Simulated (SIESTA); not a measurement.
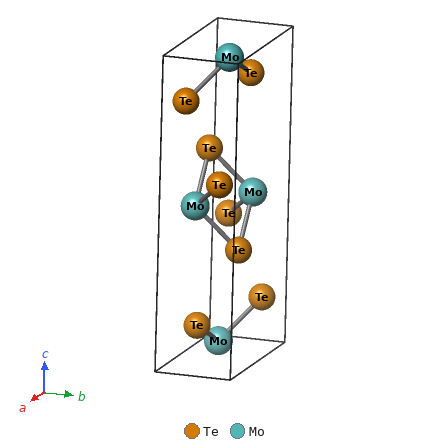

System: Te₂Mo, space group P2_1/m (No. 11). The picture shows the conventional cell.

The given structure:
```yaml
crystal:
  lattice:
    - [6.33000, 0.00000, 0.00000]
    - [0.00000, 3.46900, 0.00000]
    - [-0.94679, 0.00000, 13.82762]
  atoms:
    - { symbol: Te, position: [0.94370, 0.75000, 0.60450] }
    - { symbol: Te, position: [0.05630, 0.25000, 0.39550] }
    - { symbol: Te, position: [0.90300, 0.25000, 0.85140] }
    - { symbol: Te, position: [0.09700, 0.75000, 0.14860] }
    - { symbol: Te, position: [0.41120, 0.75000, 0.89550] }
    - { symbol: Te, position: [0.58880, 0.25000, 0.10450] }
    - { symbol: Te, position: [0.44320, 0.25000, 0.64840] }
    - { symbol: Te, position: [0.55680, 0.75000, 0.35160] }
    - { symbol: Mo, position: [0.81670, 0.75000, 0.99260] }
    - { symbol: Mo, position: [0.18330, 0.25000, 0.00740] }
    - { symbol: Mo, position: [0.68190, 0.25000, 0.49340] }
    - { symbol: Mo, position: [0.31810, 0.75000, 0.50660] }
```

Method: DFT in numerical atomic orbitals with pseudopotentials, no spin polarisation; energies at scaled volumes of the given cell, shape and fractions fixed, counted from the fit's minimum, third-order Birch-Murnaghan fit (SIESTA 5.4.2). Level: PBEsol with D3(BJ).

- k mesh: 4×8×2
- occupations: Fermi–Dirac
- smearing width: 0.05 eV
- potentials: PseudoDojo 0.4 standard, converted to PSML
- program settings: basis DZP, mesh cutoff 800 Ry

What does the calculation give for the energy against volume? The volume takes the values 23.78, 24.29, 24.80, 25.30, 25.81, 26.32, 26.82 Å³/atom.

A third-order Birch–Murnaghan fit gives V0 = 24.99 Å³/atom, B0 = 110 GPa and B′ = 4.6. The energy is 21.93 meV/atom at volume 23.78 Å³/atom and 40.51 meV/atom at 26.82 Å³/atom; the lowest computed point is at volume 24.80 Å³/atom (0.53 meV/atom), in a single well.

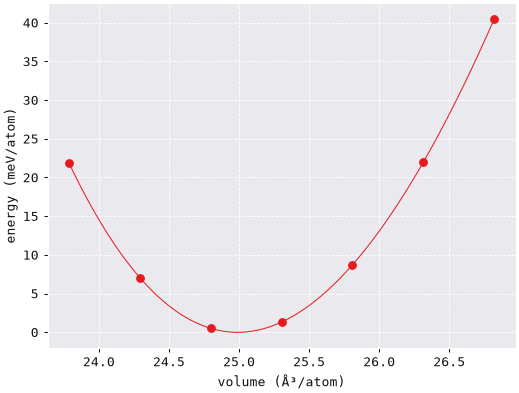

Keep in mind: shape and atomic fractions are frozen while scaling, which makes layered, chain and framework solids too stiff.

Time and hardware: the PBEsol+D3(BJ) equation of state behind this (12 atoms in its input) took 34 min of wall time on one thread of Arm Neoverse V2. The host was shared with other jobs.
